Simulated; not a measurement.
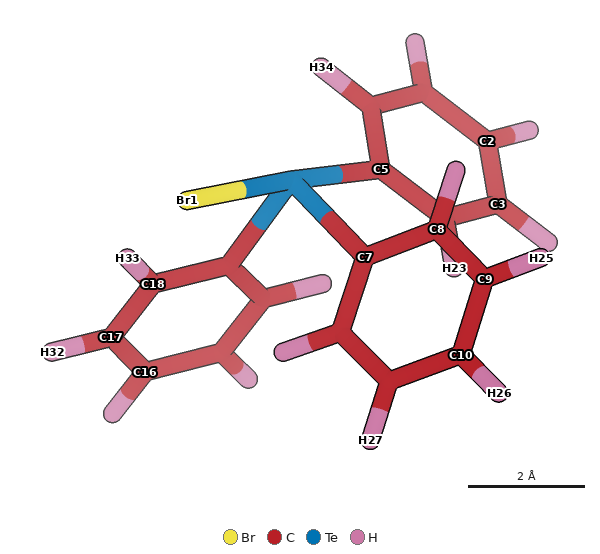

The input geometry (stick view, seen at an oblique angle; atoms are numbered from 1 in the order of the input). Bond lengths as drawn: Br–Te 2.84 Å, C–C 1.40 to 1.41 Å, C–H 1.10 Å and C–Te 2.15 to 2.24 Å.

## Single-point calculation of C18H15BrTe (charge −1)

System: C18H15BrTe (triphenyltelluronium bromide), charge −1, multiplicity 2.
Method: UKS PBE-D4/def2-TZVP.

The geometry comes from this level: PBE-D4/def2-SVP.

**What the program printed**
```
Functional definition: PBE
  name "PBE"
  cite "Perdew, Burke & Ernzerhof, Phys. Rev. Lett. 77, 3865 (1996) doi:10.1103/PhysRevLett.77.3865"
  parent pbe
  parameter kappa = 0.804
  parameter beta = 0.06672455060314922
  exchange = pbe_x(kappa = kappa, mu = beta*pi^2/3)
  correlation = pbe_c(beta = beta)
these checks for a lower state are left out or cut short: starts
2104 factors; integrals over basis functions are off by at most 5.0e-1 eV
mean field evaluation 1: about -96220.9883 eV, gradient 1.3e1 eV
mean field evaluation 2: about -96221.3815 eV, gradient 4.6e-1 eV
mean field evaluation 4: about -96221.3829 eV, gradient 7.2e-2 eV
mean field evaluation 8: about -96221.3829 eV, gradient 2.4e-5 eV
mean field -96221.38292862 eV, -3536.0706014308 hartree, gradient 1.3e-5 eV, S^2 0.752358; 0 other end points of the search recorded, 0 dependent functions left out
reference -96221.38301327 eV, -3536.0706045417 hartree; 92, 91 occupied and 654, 655 virtual orbitals, 2104 factors
Total energy: -96223.01730473 eV, -3536.1306636451 hartree
Checks for a lower state left out: starts
```

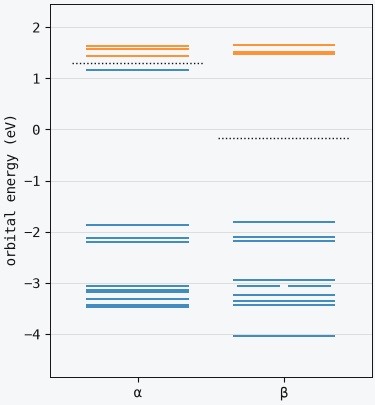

Orbital energies near the frontier for α and β spins; the dotted line parts filled from empty levels, and levels within 0.02 eV of each other stand side by side. α: highest filled 1.16 eV, lowest empty 1.43 eV, 0.27 eV apart; β: highest filled −1.82 eV, lowest empty 1.48 eV, 3.30 eV apart.

The run was set up as follows.

**Input**
```yaml
crystal:
  periodic: [false, false, false]
  atoms:
    - {symbol: Br, position_ang: [-2.007012, -2.095255, -2.998264]}
    - {symbol: C, position_ang: [2.371395, -0.953513, 3.465396]}
    - {symbol: C, position_ang: [2.509980, -0.045676, 2.402827]}
    - {symbol: C, position_ang: [1.726272, -0.186105, 1.244812]}
    - {symbol: C, position_ang: [0.798757, -1.239878, 1.145887]}
    - {symbol: Te, position_ang: [-0.512864, -1.669112, -0.617260]}
    - {symbol: C, position_ang: [0.691694, -0.368564, -1.833237]}
    - {symbol: C, position_ang: [2.044604, -0.687017, -2.023658]}
    - {symbol: C, position_ang: [2.831425, 0.139686, -2.843103]}
    - {symbol: C, position_ang: [2.266962, 1.270919, -3.451346]}
    - {symbol: C, position_ang: [0.910689, 1.575444, -3.249825]}
    - {symbol: C, position_ang: [0.110345, 0.750326, -2.445017]}
    - {symbol: C, position_ang: [-1.975768, -0.209268, 0.079314]}
    - {symbol: C, position_ang: [-1.648719, 0.684330, 1.113178]}
    - {symbol: C, position_ang: [-2.619163, 1.595802, 1.559663]}
    - {symbol: C, position_ang: [-3.902598, 1.601730, 0.990926]}
    - {symbol: C, position_ang: [-4.217732, 0.695330, -0.032912]}
    - {symbol: C, position_ang: [-3.254856, -0.215860, -0.497652]}
    - {symbol: C, position_ang: [0.670628, -2.151938, 2.208957]}
    - {symbol: C, position_ang: [1.449434, -2.007652, 3.369192]}
    - {symbol: H, position_ang: [2.986996, -0.840677, 4.370928]}
    - {symbol: H, position_ang: [3.234097, 0.781051, 2.475059]}
    - {symbol: H, position_ang: [1.840540, 0.535915, 0.421484]}
    - {symbol: H, position_ang: [2.496080, -1.564812, -1.536277]}
    - {symbol: H, position_ang: [3.892107, -0.106254, -3.004217]}
    - {symbol: H, position_ang: [2.886630, 1.917478, -4.090979]}
    - {symbol: H, position_ang: [0.464729, 2.459203, -3.730933]}
    - {symbol: H, position_ang: [-0.959775, 0.966764, -2.311729]}
    - {symbol: H, position_ang: [-0.651427, 0.680571, 1.574550]}
    - {symbol: H, position_ang: [-2.362680, 2.304405, 2.362841]}
    - {symbol: H, position_ang: [-4.659811, 2.315827, 1.349310]}
    - {symbol: H, position_ang: [-5.222416, 0.691862, -0.484064]}
    - {symbol: H, position_ang: [-3.481477, -0.911954, -1.323673]}
    - {symbol: H, position_ang: [-0.045906, -2.989310, 2.141499]}
    - {symbol: H, position_ang: [1.338842, -2.723798, 4.198312]}
basis:
  gaussian: {orbitals: def2-TZVP, fitting: {mean_field: def2-universal-jkfit}, initial_orbitals: start.molden}
total_charge: -1
magnetization: {spin_polarized: true, initial_magnetization: 1}
hamiltonian: {xc: pbe, dispersion: d4}
scf: {omitted_lower_state_checks: [starts]}
output: {orbitals: {seedname: orbitals}}
```

Launch command:
```bash
dft run in.yaml --threads 2 --pin off --events-out ev --progress --plain --max-ram 22528MiB --backend cuda --devices 0, --max-vram 18GiB
```

**Key numbers**

| quantity | value |
| --- | --- |
| outcome | converged |
| total energy | −96223.0173 eV |
| mean-field energy | −96221.3830 eV |
| dispersion energy | −1.6343 eV |
| ⟨S²⟩ | 0.752 |
| SCF solution under orbital rotations | stable |
| HOMO (either spin) | 1.16 eV |
| LUMO (either spin) | 1.43 eV |
| hardware | 2 CPU threads and a GPU, shared host |
| wall time | 7 s (CPU time 8.9 s) |
| peak memory | 1.3 GiB |

**Remarks**

The highest filled orbital lies above zero: either the extra electron isn't bound at this level, or the self-interaction error of the functional lifts the level.

Hardware: one NVIDIA H100 GPU, with 2 threads of AMD EPYC 7R13. The machine and GPU were shared with other jobs. The program was a development build.
